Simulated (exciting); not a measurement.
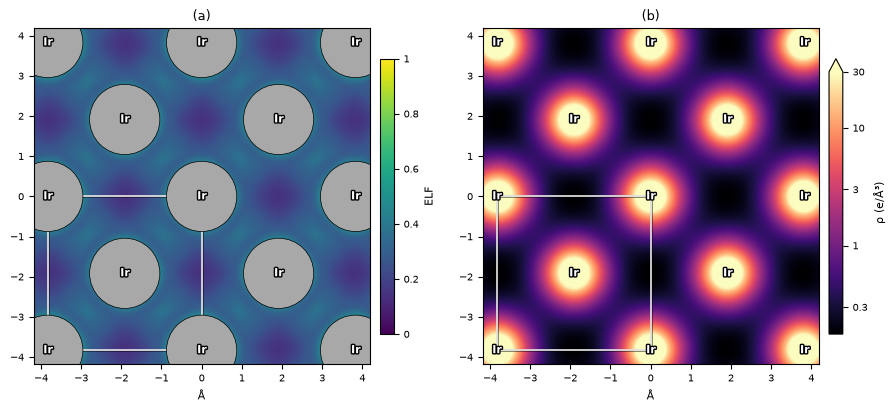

The picture shows: Ir. (a) electron localisation function; (b) total electron density on the (100) plane of the conventional cell. Grey discs cover the atomic cores in the ELF map.

Space group Fm-3m.

Computed with exciting Kohn-Sham DFT of a periodic cell, PBE, all-electron LAPW+lo, shipped species files in exciting.

The calculation treats all electrons.

```
Ir
1.0
     3.83120    0.00000    0.00000
     0.00000    3.83120    0.00000
     0.00000    0.00000    3.83120
Ir
4
Direct
  0.00000 0.00000 0.00000
  0.50000 0.50000 0.00000
  0.50000 0.00000 0.50000
  0.00000 0.50000 0.50000
```

Question: Read the bonding off the picture.

Answer:
- The plane passes through Ir nuclei.
- Ir–Ir (2.71 Å): the density is about 0.46 e/Å³ at the midpoint; the ELF is about 0.35 at the midpoint.
- Between the atoms the lowest density in this plane is 0.18 e/Å³.

Run time: the PBE single point behind this took 49 s of wall time on one thread of Arm Neoverse V2. The command was `OMP_NUM_THREADS=1 exciting_smp`. The host was shared with other jobs, which can slow a run.
